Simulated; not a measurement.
**Run report: VGe4Si27 (charge +1), geometry relaxation (part 1 of 3)**

The run: geometry relaxation of VGe4Si27 (defect cell, 32 atoms in the cell, total charge +1). Method and program: DFT PBE, scalar-relativistic, plane waves, PAW, spin-polarised.

The structure derives from a Materials Project entry. It belongs to a series of runs on one base structure; here: V on a Si site (e), charge +1, atoms relaxed at the host's cell, started again with a moment of 2 μB.

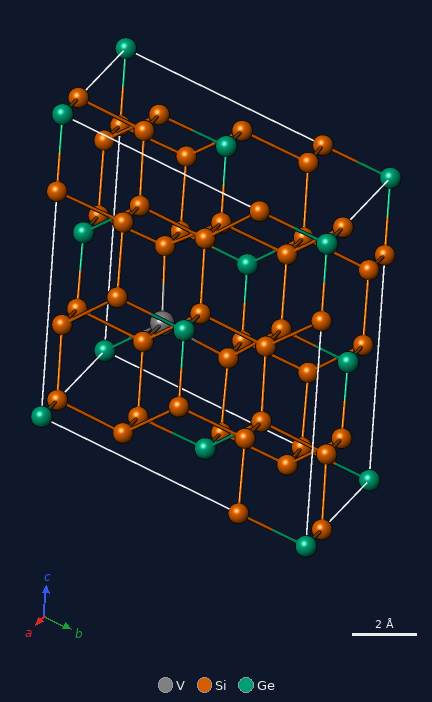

Fig. 1: The input geometry (ball-and-stick view of the cell of the calculation, seen slightly off an axis). An atom can appear more than once, as a periodic image.

## Results in brief

- outcome: converged
- electrons treated: 176
- free energy: −37262.4370 eV
- Fermi energy: 6.159 eV
- gap on the k-point mesh: 0.16 eV
- net moment of the cell: 0.00 μB
- integrated absolute moment: 0.00 μB
- final volume: 665.76 Å³
- largest force (length of the vector) at the end: 0.019 eV/Å
- hardware: 4 threads of Arm Neoverse V1, 24 GiB of memory available, shared host
- wall time: 2.2 min (CPU time 8.5 min)
- peak memory: 2.2 GiB

## Remarks

Warnings of the run: some starting moments were not kept. The cell is charged and computed with a neutralising background, so its energy and pressure depend on the cell and aren't those of a real crystal.

## Input
```yaml
crystal:
  lattice:
    - [-5.5007066961, 5.5007066961, 5.5007066961]
    - [5.5007066961, -5.5007066961, 5.5007066961]
    - [5.5007066961, 5.5007066961, -5.5007066961]
  atoms:
    - { symbol: V, position: [0.2590873926, 0.2590873926, 0.2590873926], spin: 2.0 }
    - { symbol: Si, position: [0.7529424989, 0.7529424989, 0.2531596066] }
    - { symbol: Si, position: [0.7529424989, 0.2531596066, 0.7529424989] }
    - { symbol: Si, position: [0.2531596066, 0.7529424989, 0.7529424989] }
    - { symbol: Si, position: [0.5071911443, 0.2474925302, 0.2474925302] }
    - { symbol: Si, position: [-0.0010915075, 0.7503209838, 0.249532202] }
    - { symbol: Si, position: [-0.0010915075, 0.249532202, 0.7503209838] }
    - { symbol: Si, position: [0.4995567901, 0.7493705237, 0.7493705237] }
    - { symbol: Si, position: [0.7493705237, 0.7493705237, 0.4995567901] }
    - { symbol: Si, position: [0.2474925302, 0.2474925302, 0.5071911443] }
    - { symbol: Si, position: [0.249532202, 0.7503209838, -0.0010915075] }
    - { symbol: Si, position: [0.7503209838, 0.249532202, -0.0010915075] }
    - { symbol: Si, position: [0.7493705237, 0.4995567901, 0.7493705237] }
    - { symbol: Si, position: [0.249532202, -0.0010915075, 0.7503209838] }
    - { symbol: Si, position: [0.2474925302, 0.5071911443, 0.2474925302] }
    - { symbol: Si, position: [0.7503209838, -0.0010915075, 0.249532202] }
    - { symbol: Si, position: [0.5013990152, 0.7479593394, 0.5013990152] }
    - { symbol: Si, position: [-0.0037176125, 0.2465365102, 0.4998136631] }
    - { symbol: Si, position: [-3.0099e-06, 0.7455778008, -3.0099e-06] }
    - { symbol: Si, position: [0.4998136631, 0.2465365102, -0.0037176125] }
    - { symbol: Si, position: [0.5013990152, 0.5013990152, 0.7479593394] }
    - { symbol: Si, position: [-3.0099e-06, -3.0099e-06, 0.7455778008] }
    - { symbol: Si, position: [-0.0037176125, 0.4998136631, 0.2465365102] }
    - { symbol: Si, position: [0.4998136631, -0.0037176125, 0.2465365102] }
    - { symbol: Si, position: [0.7479593394, 0.5013990152, 0.5013990152] }
    - { symbol: Si, position: [0.2465365102, -0.0037176125, 0.4998136631] }
    - { symbol: Si, position: [0.2465365102, 0.4998136631, -0.0037176125] }
    - { symbol: Si, position: [0.7455778008, -3.0099e-06, -3.0099e-06] }
    - { symbol: Ge, position: [0.0003803877, 0.5003271645, 0.5003271645] }
    - { symbol: Ge, position: [0.5003271645, 0.0003803877, 0.5003271645] }
    - { symbol: Ge, position: [0.5003271645, 0.5003271645, 0.0003803877] }
    - { symbol: Ge, position: [0.0012416149, 0.0012416149, 0.0012416149] }
  host:
    lattice:
      - [5.5007066961, 0.0, 0.0]
      - [0.0, 5.5007066961, 0.0]
      - [0.0, 0.0, 5.5007066961]
    atoms:
      - { symbol: Si, position: [0.2528964932, 0.2528964932, 0.2528964932] }
      - { symbol: Si, position: [0.0, 0.5, 0.5] }
      - { symbol: Si, position: [0.5, 0.5, 0.0] }
      - { symbol: Si, position: [0.5, 0.0, 0.5] }
      - { symbol: Si, position: [0.7471035068, 0.2528964932, 0.7471035068] }
      - { symbol: Si, position: [0.7471035068, 0.7471035068, 0.2528964932] }
      - { symbol: Si, position: [0.2528964932, 0.7471035068, 0.7471035068] }
      - { symbol: Ge, position: [0.0, 0.0, 0.0] }
total_charge: 1
basis:
  ecutwfc: 420
  xc_grid: 2
kpoints:
  mp_grid: { grid: [3, 3, 3], shift: [0.0, 0.0, 0.0] }
hamiltonian:
  xc: pbe
scf:
  occupations: { method: gaussian, width: 0.02 }
output:
  forces: true
  stress: false
  eigenvalues: true
  populations: true
  charged_corrections:
    defect_position: [0.25289649, 0.25289649, 0.25289649]
    epsilon: [[13.5243, 0.0, 0.0], [0.0, 13.5243, 0.0], [0.0, 0.0, 13.5243]]
  write_density: true
  write_potential: true
  elf: true
  volumetric_format: npy
magnetization:
  spin_polarized: true
relax:
  adjacent_minimum: "off"
  f_tol: 0.025
  max_steps: 45
```

Launched with:
```bash
dft run input.yaml --threads 4 --pin off --max-ram 10240MiB --backend cpu --events-out ev --progress --plain --runs-dir out
```

## What the program printed
```
Engine: dft, aarch64-unknown-linux-gnu
Pseudopotentials: kind: paw
Pseudopotential: V, paw, valence charge 13, recommended cutoff 420 eV (normal), V.paw
Pseudopotential: Si, paw, valence charge 4, recommended cutoff 420 eV (normal), Si.paw
Pseudopotential: Ge, paw, valence charge 14, recommended cutoff 420 eV (normal), Ge.paw
Functional definition: PBE
  parameter kappa = 0.804
  parameter beta = 0.06672455060314922
  exchange = pbe_x(kappa = kappa, mu = beta*pi^2/3)
  correlation = pbe_c(beta = beta)
Crystal: 32 atoms, lattice volume = 665.757 Å³
Basis set: ecut = 420 eV, 12887 PW (Γ), exchange–correlation on 128×128×128 points (8 copies of the dense FFT grid, shifted against one another)
Bands: 121, of which v1, the nominal top of the filled ones, is band 88 counted from 1 (87 counted from 0)
Symmetry: 6 space group operations
Space group: R3m (ITA 160), of the structure as read, at distance tolerance 8.7e-5 Å
Magnetic group: BNS 160.65 (UNI 1295), of the structure as read, at distance tolerance 8.7e-5 Å
k-points: 6 of 27 (time reversal used)
Non-local potential: V, projectors of the file, l = 0: 3, l = 1: 2, l = 2: 3, l = 3: 1
Non-local potential: Si, projectors of the file, l = 0: 2, l = 1: 2, l = 2: 2
Non-local potential: Ge, projectors of the file, l = 0: 2, l = 1: 2, l = 2: 3, l = 3: 1
PAW form: soft (Blöchl's): semilocal exchange-correlation on the pseudo side does not see the compensation charge
PAW one-centre angular grid: V, 590 points (default); XC on 64 Gauss nodes
PAW one-centre angular grid: Si, 110 points (default); XC on 64 Gauss nodes
PAW one-centre angular grid: Ge, 590 points (default); XC on 64 Gauss nodes
Initial density: superposition of atomic densities (chi_scale 0.1, normalization cell)
Starting moments: Σ|m| = 2 μB on 1 of 32 sites
Initial wavefunctions: pseudopotential atomic-orbital guess
Functional: x = pbe(κ = 0.804, μ = 0.2195149727645171), c = pbe(β = 0.06672455060314922)
SCF iter   1: F=—  HF=-37264.467377 eV  |F-HF|=—  |Δ(HF+E_count)|=         —  Δρ=2.28e-2 (↑2.16e-2 ↓2.28e-2)  dr2=1.25e1  dr2_m=7.38e-2  M=1.111 μB ∫|m|=2.244 μB  β_m=0.30  ethr=3.10e-3  ⟨swp⟩=6.5  Hψ=6132  notcnv=0  defer=107
Mixer restart at iter 1: flushing history
preconditioner: auto → Kerker (q_TF=auto, 2.186 Å⁻¹)  [metal: Δε(μ)=0.012 eV  Ē_g=7.584 eV  σ=0.020 eV  W_gap=0.32  n_scr=134 (ndim 8)  ℏωp=16.3 eV  f_vac=0.000  D(μ)=22.24/eV (n_scr^D=176)]
spin=Collinear: Kerker preconditioning applied to the charge; magnetization (m = ρ↑ − ρ↓) channel mixes plain (no charge-response kernel on spin).
SCF iter   2: F=—  HF=-37263.745979 eV  |F-HF|=—  |Δ(HF+E_count)|=   7.21e-1  Δρ=1.77e-2 (↑1.66e-2 ↓1.77e-2)  dr2=8.05e0  dr2_m=4.70e-2  M=1.111 μB ∫|m|=2.217 μB  β_m=0.62  ethr=3.10e-3  ⟨swp⟩=2.0  Hψ=1721  notcnv=0  defer=126
SCF iter   3: F=—  HF=-37262.264855 eV  |F-HF|=—  |Δ(HF+E_count)|=    1.48e0  Δρ=3.69e-3 (↑3.69e-3 ↓2.33e-3)  dr2=2.77e-1  dr2_m=1.33e-2  M=1.111 μB ∫|m|=2.035 μB  β_m=0.63  ethr=3.10e-3  ⟨swp⟩=3.1  Hψ=2111  notcnv=0  defer=321
SCF iter   4: F=—  HF=-37262.296654 eV  |F-HF|=—  |Δ(HF+E_count)|=         —  Δρ=4.09e-3 (↑4.09e-3 ↓2.65e-3)  dr2=8.34e-2  dr2_m=5.30e-2  M=1.110 μB ∫|m|=1.749 μB  β_m=0.63  ethr=1.58e-4  ⟨swp⟩=3.1  Hψ=2844  notcnv=0  defer=308
Mixer restart at iter 4: flushing history
SCF iter   5: F=—  HF=-37262.531150 eV  |F-HF|=—  |Δ(HF+E_count)|=         —  Δρ=1.07e-2 (↑1.07e-2 ↓8.97e-3)  dr2=1.15e-1  dr2_m=5.50e-1  M=0.011 μB ∫|m|=0.912 μB  β_m=1.00  ethr=4.74e-5  ⟨swp⟩=2.5  Hψ=2616  notcnv=0  defer=308
Mixer restart at iter 5: flushing history
SCF iter   6: F=—  HF=-37262.427722 eV  |F-HF|=—  |Δ(HF+E_count)|=   1.03e-1  Δρ=3.38e-3 (↑3.38e-3 ↓1.41e-3)  dr2=1.16e-1  dr2_m=3.22e-2  M=0.000 μB ∫|m|=0.487 μB  β_m=0.63  ethr=2.84e-5  ⟨swp⟩=3.4  Hψ=2730  notcnv=0  defer=308
SCF iter   7: F=—  HF=-37262.435738 eV  |F-HF|=—  |Δ(HF+E_count)|=   8.02e-3  Δρ=1.95e-3 (↑1.40e-3 ↓1.95e-3)  dr2=2.22e-2  dr2_m=1.48e-2  M=0.000 μB ∫|m|=0.352 μB  β_m=0.81  ethr=2.84e-5  ⟨swp⟩=3.1  Hψ=2787  notcnv=0  defer=310
SCF iter   8: F=—  HF=-37262.438240 eV  |F-HF|=—  |Δ(HF+E_count)|=   2.50e-3  Δρ=1.47e-3 (↑1.47e-3 ↓3.96e-4)  dr2=1.32e-2  dr2_m=4.68e-3  M=0.000 μB ∫|m|=0.184 μB  β_m=0.82  ethr=1.26e-5  ⟨swp⟩=2.9  Hψ=2658  notcnv=0  defer=310
SCF iter   9: F=—  HF=-37262.436754 eV  |F-HF|=—  |Δ(HF+E_count)|=   1.49e-3  Δρ=5.66e-4 (↑2.32e-4 ↓5.66e-4)  dr2=8.86e-3  dr2_m=1.84e-4  M=0.000 μB ∫|m|=0.052 μB  β_m=0.91  ethr=7.51e-6  ⟨swp⟩=2.8  Hψ=2671  notcnv=0  defer=310
SCF iter  10: F=—  HF=-37262.437042 eV  |F-HF|=—  |Δ(HF+E_count)|=   2.88e-4  Δρ=2.94e-4 (↑2.94e-4 ↓1.09e-4)  dr2=1.36e-3  dr2_m=7.37e-5  M=0.000 μB ∫|m|=0.030 μB  β_m=0.83  ethr=5.04e-6  ⟨swp⟩=2.5  Hψ=2654  notcnv=0  defer=310
SCF iter  11: F=—  HF=-37262.437005 eV  |F-HF|=—  |Δ(HF+E_count)|=   3.67e-5  Δρ=1.95e-4 (↑1.95e-4 ↓7.46e-5)  dr2=8.32e-4  dr2_m=2.50e-5  M=0.000 μB ∫|m|=0.018 μB  β_m=0.79  ethr=7.73e-7  ⟨swp⟩=2.0  Hψ=2194  notcnv=0  defer=310
SCF iter  12: F=—  HF=-37262.437003 eV  |F-HF|=—  |Δ(HF+E_count)|=   2.45e-6  Δρ=4.93e-5 (↑4.93e-5 ↓1.37e-5)  dr2=1.48e-5  dr2_m=5.70e-6  M=0.000 μB ∫|m|=0.007 μB  β_m=0.90  ethr=4.73e-7  ⟨swp⟩=2.0  Hψ=1679  notcnv=0  defer=310
SCF iter  13: F=—  HF=-37262.437003 eV  |F-HF|=—  |Δ(HF+E_count)|=   5.86e-8  Δρ=4.94e-6 (↑4.01e-6 ↓4.94e-6)  dr2=5.07e-7  dr2_m=2.83e-8  M=-0.000 μB ∫|m|=0.000 μB  β_m=0.95  ethr=8.43e-9  ⟨swp⟩=2.5  Hψ=2525  notcnv=0  defer=310
SCF iter  14: F=-37262.436999 eV  HF=-37262.437003 eV  |F-HF|=3.85e-6  |Δ(HF+E_count)|=   3.42e-7  Δρ=8.64e-6 (↑8.28e-6 ↓8.64e-6)  dr2=4.02e-6  dr2_m=1.44e-9  M=-0.000 μB ∫|m|=0.000 μB  ethr=2.88e-10  ⟨swp⟩=15.6  Hψ=13113  notcnv=0
WARN: the starting moments were not kept: the SCF closed with an absolute magnetisation of 2.1e-4 μB, where they sum to 2 μB in size (1 site). That is at most 0.1 of that sum. Measured as dr2_m measures the in/out step, that magnetisation stands 4.3e-9 eV from none, at or under the dr2_threshold of 1.6e-5 eV: it is no larger than a step whose dr2_m would equal this threshold. The system may hold no moment; this SCF shows only that its start led to no more than that. To try another start: raise the starting moments (crystal.atoms[].spin, magnetization.per_species, magnetization.initial_magnetization, or on a non-collinear deck that types none of these the spinor_matrix: blocks that start its atoms; where the total moment is fixed, keep their sum and leave initial_magnetization as it is; typed ones take the place of any that the run laid by itself, positive ones on a crystal's lanthanoids without a Hubbard term where scf.initial_density.shell_occupations: [] is typed) or, if the notice of its spin-set hold's release reads "site moments contracting" or "site moments show no strong build", lengthen the hold (scf.mixing.spin_hold: { on: { confirm: 4 } }). Each may lead to a state that holds a moment. A second SCF, from the converged charge density, with the starting moments and any scf.initial_density.shell_occupations laid on it anew, would have followed, and was not run: the deck does not ask for one (magnetization.retry_lost_moments is false, the default). To let it run, set magnetization.retry_lost_moments: true and run the deck again, where that key's refused combinations let it; where memory then withholds it, that run's warning says so.
SCF 1 converged in 14 iterations: F = -37262.436999 eV  dr2 = 4.02e-6
  greatest PAW one-centre occupation: 1.000 electrons in one spin orbital (limit 2), on the V atom at site 0 (counted from 0), in its partial waves of l = 0
relax step   1: F+E_penalty+E_count = -37262.43699919 eV  Δ(F+E_penalty+E_count) = +0.000e0 eV  max|allowed force component| = 1.092e-2 eV/Å  Δτ_max = 0.0000 Å  (14 SCF iters, dr2 threshold 1.56e-5 eV, accepted)
Initial density: handed on by an earlier stage of this run
Starting moments: Σ|m| = 2 μB on 1 of 32 sites; this step starts from the density that it was given
Initial wavefunctions: those handed on with the density
iter 1 solved again at ethr=5.57e-11 eV; its pass at ethr=3.10e-3 eV (dr2=9.80e-8 eV) is discarded
SCF iter   1: F=—  HF=-37262.437003 eV  |F-HF|=—  |Δ(HF+E_count)|=         —  Δρ=2.07e-6 (↑1.66e-6 ↓2.07e-6)  dr2=9.77e-8  dr2_m=2.38e-9  M=-0.000 μB ∫|m|=0.000 μB  β_m=0.65  ethr=5.57e-11  ⟨swp⟩=1.0  Hψ=3456  notcnv=0
preconditioner: auto → Resta (q_TF=auto, 2.186 Å⁻¹)  ε∞=5.8  [insulator: Δε(μ)=0.159 eV  Ē_g=7.424 eV  σ=0.020 eV  W_gap=1.00  n_scr=134 (ndim 8)  ℏωp=16.3 eV  f_vac=0.000  D(μ)=0.00/eV (n_scr^D=0)  ε∞_Penn≈5.8]
spin=Collinear: Resta preconditioning applied to the charge; magnetization (m = ρ↑ − ρ↓) channel mixes plain (no charge-response kernel on spin).
SCF iter   2: F=—  HF=-37262.437003 eV  |F-HF|=—  |Δ(HF+E_count)|=   3.73e-9  Δρ=9.74e-7 (↑8.51e-7 ↓9.74e-7)  dr2=2.09e-8  dr2_m=1.07e-9  M=-0.000 μB ∫|m|=0.000 μB  β_m=0.42  ethr=5.55e-11  ⟨swp⟩=2.0  Hψ=2508  notcnv=0
SCF iter   3: F=—  HF=-37262.437003 eV  |F-HF|=—  |Δ(HF+E_count)|=   4.16e-9  Δρ=6.92e-7 (↑5.35e-7 ↓6.92e-7)  dr2=1.16e-8  dr2_m=8.01e-10  M=-0.000 μB ∫|m|=0.000 μB  β_m=0.71  ethr=1.19e-11  ⟨swp⟩=2.0  Hψ=2315  notcnv=0
SCF iter   4: F=-37262.437003 eV  HF=-37262.437003 eV  |F-HF|=3.78e-10  |Δ(HF+E_count)|=   1.20e-8  Δρ=1.87e-7 (↑1.81e-7 ↓1.87e-7)  dr2=1.09e-9  dr2_m=5.66e-11  M=-0.000 μB ∫|m|=0.000 μB  ethr=6.57e-12  ⟨swp⟩=5.0  Hψ=7236  notcnv=0
the starting moments were not kept: the SCF closed with an absolute magnetisation of 4.8e-5 μB, where they sum to 2 μB in size (1 site). That is at most 0.1 of that sum. Measured as dr2_m measures the in/out step, that magnetisation stands 2.3e-10 eV from none, at or under the dr2_threshold of 1.0e-7 eV: it is no larger than a step whose dr2_m would equal this threshold.
SCF 2 converged in 4 iterations: F = -37262.437003 eV  dr2 = 1.09e-9
relax step   2: F+E_penalty+E_count = -37262.43700287 eV  Δ(F+E_penalty+E_count) = -3.671e-6 eV  max|allowed force component| = 1.092e-2 eV/Å  Δτ_max = 0.0000 Å  (4 SCF iters, accepted)
```
